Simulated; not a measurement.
**Single-point calculation of TiAl3**

- system: TiAl3 (Pm-3m, 4 atoms in the cell)
- method: DFT PBEsol, scalar-relativistic, plane waves, PAW, no spin polarisation

The structure derives from a Materials Project entry. It belongs to a series of runs on one base structure; here: the reference on a denser mesh.

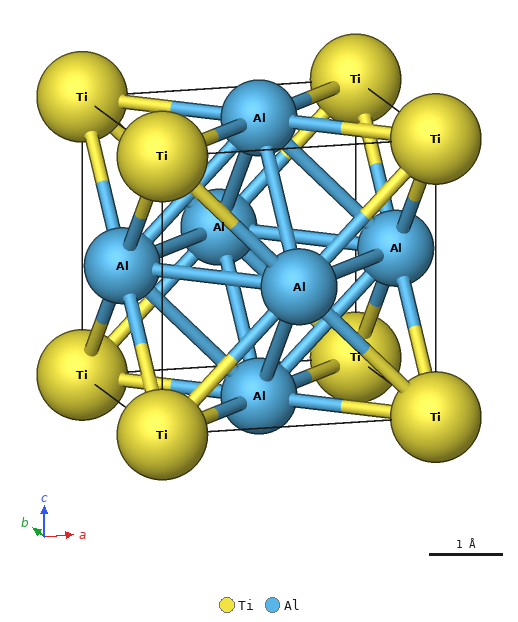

Figure 1. The structure as given in the input (ball-and-stick view of the cell of the calculation, seen slightly off an axis). Near neighbours in the crystal (not all of them lie inside the picture): Ti has 12 Al at 2.79 Å; Al has 8 Al at 2.79 Å and 4 Ti at 2.79 Å.

## Results in brief

| quantity | value |
| --- | --- |
| outcome | converged |
| space group (tolerance 0.01 Å) | Pm-3m (221) |
| electrons treated | 21 |
| free energy | −4049.0551 eV |
| Fermi energy | 10.476 eV |
| gap on the k-point mesh | none (metallic) |
| pressure | 0.02 GPa |
| largest force (length of the vector) | under 0.001 eV/Å |
| hardware | 4 threads of AMD EPYC (Zen 3), 32 GiB of memory available, shared host |
| wall time | 4.6 s (CPU time 16 s) |
| peak memory | 0.52 GiB |

The program warns: the k-point mesh lowers the symmetry that the run can use.

## Input
```yaml
crystal:
  lattice:
    - [3.9483448106, 0.0, 0.0]
    - [0.0, 3.9483448106, 0.0]
    - [0.0, 0.0, 3.9483448106]
  atoms:
    - { symbol: Ti, position: [0.0, 0.0, 0.0] }
    - { symbol: Al, position: [0.5, 0.5, 0.0] }
    - { symbol: Al, position: [0.5, 0.0, 0.5] }
    - { symbol: Al, position: [0.0, 0.5, 0.5] }
basis:
  ecutwfc: 420
kpoints:
  mp_grid: { grid: [12, 12, 16] }
hamiltonian:
  xc: pbesol
scf:
  occupations: { method: gaussian, width: 0.1 }
output:
  forces: true
  stress: true
  eigenvalues: true
```

Command:
```bash
dft run input.yaml --threads 4 --pin off --max-ram 11264MiB --backend cpu --events-out ev --progress --plain --runs-dir out
```

## Log
```
Warning: crystal.symmetry: narrowed to the stabiliser of the k-point mesh — unitary ops 48 → 16; excluded 32 operations that carry a point of the 12×12×16 mesh (shift [0, 0, 0]) off the mesh (the run samples exactly the mesh kpoints.mp_grid names, as under crystal.symmetry.detect: false, and its converged state has the mesh's symmetry, not the crystal's; ε∞, the Born charges and the force constants of a linear response (`dielectric:` by the response, `phonons.method: dfpt`) are averaged over those of the crystal's operations that the state keeps within a tolerance, where `mesh_tensors`, `unaveraged_element` or `gamma_mean_max_change_ev_ang2` stands beside them; a row that `dielectric.field_direction` solves alone is averaged likewise, with nothing beside; a Γ-centred mesh of equal divisions is mapped onto itself by every operation and keeps the whole group, as does a half-shifted one under kpoints.further_shifts: images)
Engine: dft, x86_64-unknown-linux-gnu
Pseudopotentials: kind: paw
Pseudopotential: Ti, paw, valence charge 12, recommended cutoff 420 eV (normal), Ti.paw
Pseudopotential: Al, paw, valence charge 3, recommended cutoff 420 eV (normal), Al.paw
Functional definition: PBEsol
  exchange = pbesol_x
  correlation = pbesol_c
Crystal: 4 atoms, lattice volume = 61.552 Å³
Basis set: ecut = 420 eV, 1213 PW (Γ), exchange–correlation on 54×54×54 points (8 copies of the dense FFT grid, shifted against one another)
Bands: 15, of which v1, the nominal top of the filled ones, is band 11 counted from 1 (10 counted from 0)
Symmetry: 16 space group operations
k-points: 252 of 2304
Non-local potential: Ti, projectors of the file, l = 0: 3, l = 1: 2, l = 2: 3, l = 3: 1
Non-local potential: Al, projectors of the file, l = 0: 2, l = 1: 2, l = 2: 1
PAW form: soft (Blöchl's): semilocal exchange-correlation on the pseudo side does not see the compensation charge
PAW frozen core: Ti, regenerated for the run's functional, and the local potential with it (the file was generated under x = pbe(κ = 0.804, μ = 0.2195149727645171), c = pbe(β = 0.06672455060314922))
PAW frozen core: Al, regenerated for the run's functional, and the local potential with it (the file was generated under x = pbe(κ = 0.804, μ = 0.2195149727645171), c = pbe(β = 0.06672455060314922))
PAW one-centre angular grid: Ti, 590 points (default); XC on 64 Gauss nodes
PAW one-centre angular grid: Al, 110 points (default); XC on 64 Gauss nodes
Initial density: superposition of atomic densities (neutral atoms: chi_scale 0, normalization atom), corrected by the library's trained network
Initial wavefunctions: pseudopotential atomic-orbital guess
Functional: x = pbesol(κ = 0.804, μ = 0.12345679012345678), c = pbesol(β = 0.046)
SCF iter   1: F=—  HF=-4049.057437 eV  |F-HF|=—  |Δ(HF+E_count)|=         —  Δρ=3.15e-3  dr2=7.20e-3  ethr=1.77e-3  ⟨swp⟩=5.4  Hψ=21639  notcnv=0
preconditioner: auto → Kerker (q_TF=auto, 2.281 Å⁻¹)  [metal: Δε(μ)=0.022 eV  Ē_g=5.554 eV  σ=0.100 eV  W_gap=0.12  n_scr=18 (ndim 8)  ℏωp=17.1 eV  f_vac=0.000  D(μ)=2.49/eV (n_scr^D=18)]
SCF iter   2: F=—  HF=-4049.055725 eV  |F-HF|=—  |Δ(HF+E_count)|=   1.71e-3  Δρ=1.75e-3  dr2=2.73e-3  ethr=3.43e-5  ⟨swp⟩=1.0  Hψ=5796  notcnv=0
SCF iter   3: F=—  HF=-4049.054992 eV  |F-HF|=—  |Δ(HF+E_count)|=   7.33e-4  Δρ=2.05e-4  dr2=4.54e-5  ethr=1.30e-5  ⟨swp⟩=2.7  Hψ=6570  notcnv=0
SCF iter   4: F=—  HF=-4049.055063 eV  |F-HF|=—  |Δ(HF+E_count)|=   7.15e-5  Δρ=4.12e-5  dr2=8.89e-7  ethr=2.16e-7  ⟨swp⟩=2.2  Hψ=5220  notcnv=0
iter 5 did not close the SCF: its close was put off for the readings that it lacked (scf_convergence_deferred on its scf_iter line)
SCF iter   5: F=-4049.055063 eV  HF=-4049.055063 eV  |F-HF|=2.95e-8  |Δ(HF+E_count)|=   1.12e-7  Δρ=7.97e-6  dr2=5.39e-8  ethr=4.23e-9  ⟨swp⟩=2.1  Hψ=4553  notcnv=0
SCF iter   6: F=-4049.055063 eV  HF=-4049.055063 eV  |F-HF|=5.72e-10  |Δ(HF+E_count)|=   1.25e-8  Δρ=1.53e-6  dr2=1.40e-9  ethr=2.57e-10  ⟨swp⟩=2.3  Hψ=11942  notcnv=0
SCF 1 converged in 6 iterations: F = -4049.055063 eV  dr2 = 1.40e-9
  greatest PAW one-centre occupation: 0.999 electrons in one spin orbital (limit 2), on the Ti atom at site 0 (counted from 0), in its partial waves of l = 0
```

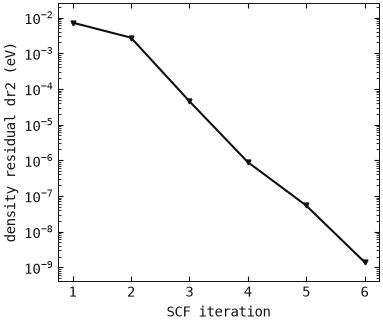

Figure 2. Convergence of the self-consistent field: density residual dr2 against the SCF iteration. The residual falls at every step.

```
SCF converged after 6 iterations
Free energy (F): -4049.055063 eV
Harris-Foulkes:  -4049.055063 eV  (|F-HF|=5.72e-10)
Internal energy: -4049.042552 eV  (E = F + TS)
E sigma→0 (E₀):  -4049.048807 eV
Entropy (-TS):   -0.012511 eV (-3.128 meV/atom)
Fermi energy:    10.476326 eV
--- Per-component energies (eV) ---
  E_band       = -145.281808
  E_kinetic    = 346.169277
  E_local      = -1183.061541  (includes V_loc(G=0)·N_el)
  E_nonlocal   = 42.149607
  E_hartree    = 522.204620
  E_xc         = -216.989951
  E_vxc        = -211.692323  (∫ρ·V_xc dr)
  E_paw        = -2388.185458  (= ΣΔE_a)
  E_vpaw       = -183.256803  (= ΣTr[D̂ρ^β])
  E_aug_tail   = 0.000101  (compensation charges beyond the density's cutoff)
  E_ewald      = -1171.526007
  E_core_change = 0.196801  (= ΣΔE_core)
  E_smearing   = -0.012511  (= −TS)
  E_closure    = 0.000000  (closes the sum)
  Σ components = -4049.055063   (vs F -4049.055063, Δ=0.00e0)
--- Forces (eV/Å), atoms counted from 1 ---
  atom   1  Ti     0.00000000    -0.00000000     0.00000000
  atom   2  Al     0.00000000    -0.00000000     0.00000000
  atom   3  Al     0.00000000     0.00000000     0.00000000
  atom   4  Al     0.00000000     0.00000000     0.00000000
  max |Σ_I F_I| component: 7.89e-31 eV/Å
--- Stress (GPa, compression-positive) ---
       -0.018584       0.000000       0.000000
        0.000000      -0.018584       0.000000
        0.000000       0.000000       0.091750
  P = ⅓ Tr σ = 0.0182 GPa (0.182 kbar)
--- Band table (eV; the first three rows and the last of 252) ---
  k-point 0: bands = ["-46.2211", "-22.6355", "-22.6355", "-22.6355", "-0.3864", "7.3423", "7.3425", "8.2976", "8.2976", "8.2977", "10.6170", "10.6170", "10.6172", "11.1521", "14.6064"]
  k-point 1: bands = ["-46.2211", "-22.6363", "-22.6354", "-22.6354", "-0.3482", "6.9971", "7.3681", "8.2949", "8.2949", "8.4997", "10.6261", "10.6263", "10.6263", "11.3333", "14.4677"]
  k-point 2: bands = ["-46.2210", "-22.6386", "-22.6353", "-22.6353", "-0.2338", "6.3238", "7.4435", "8.2863", "8.2863", "8.8194", "10.6518", "10.6567", "10.6567", "11.7712", "14.1078"]
  k-point 251: bands = ["-46.2187", "-22.6514", "-22.6514", "-22.6514", "5.2945", "5.2945", "5.2951", "5.4601", "6.9515", "6.9523", "6.9523", "10.6434", "11.6751", "11.6752", "13.2909"]
```
